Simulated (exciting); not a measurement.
# The B K edge of GaBO₃ from the Bethe–Salpeter equation

GaBO₃, trigonal, space group R3̄c (No. 167), with a = 4.566 Å and c = 14.176 Å. The absorbing B atom has three O at 1.38 Å as nearest neighbours. The all-electron program exciting solved the Bethe–Salpeter equation for the B K edge on LDA bands, with 30 empty bands on 3 × 3 × 3 k-points and a Lorentzian half width of 0.45 eV. The legend names which part of the interaction between the excited electron and the core hole is kept.

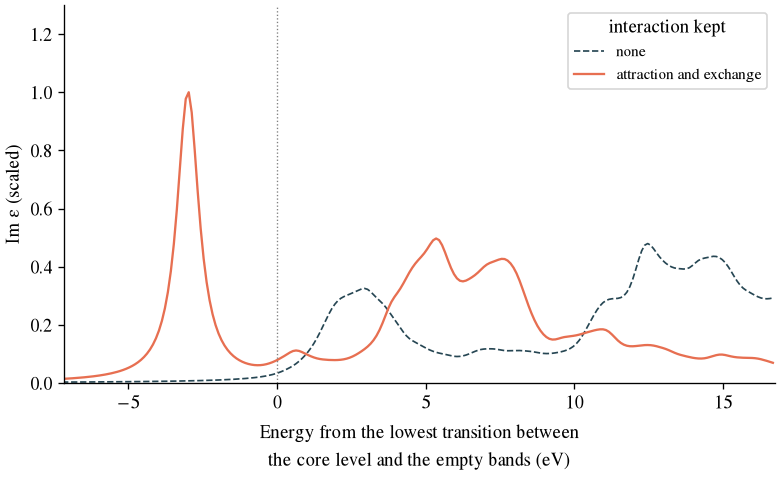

In the range drawn the curve without any interaction is highest at 12.5 eV, the one with the full interaction at −3.0 eV. Of the absorption drawn, the part below 3 eV rises from 16 to 35 %: the attraction between the electron and the hole moves weight down. The maximum at −3.0 eV lies under the onset: there the electron is bound to the core hole. On 27 k-points such energies aren't converged. Fine structure above the first lines is partly a ripple of the mesh. Absolute edge energies aren't given, since Kohn–Sham levels miss them by far.

Values given without a source come from calculations.

What the underlying runs cost (exciting, LDA, LAPW, GaBO3, 10 atoms, k-mesh 3×3×3), on shared hosts:

| run | empty bands | hardware | wall time |
| --- | --- | --- | --- |
| SCF | – | 2 MPI ranks of Arm Neoverse V1 | 4.1 min |
| core-level BSE | 30 | 2 MPI ranks of Arm Neoverse V1 | 22 min |
| independent-particle core spectrum, from stored matrix elements | 30 | 2 threads of Arm Neoverse V1 | 3 s |

Each time is that of one step. Some steps read the files of earlier runs, which need not all be listed here.
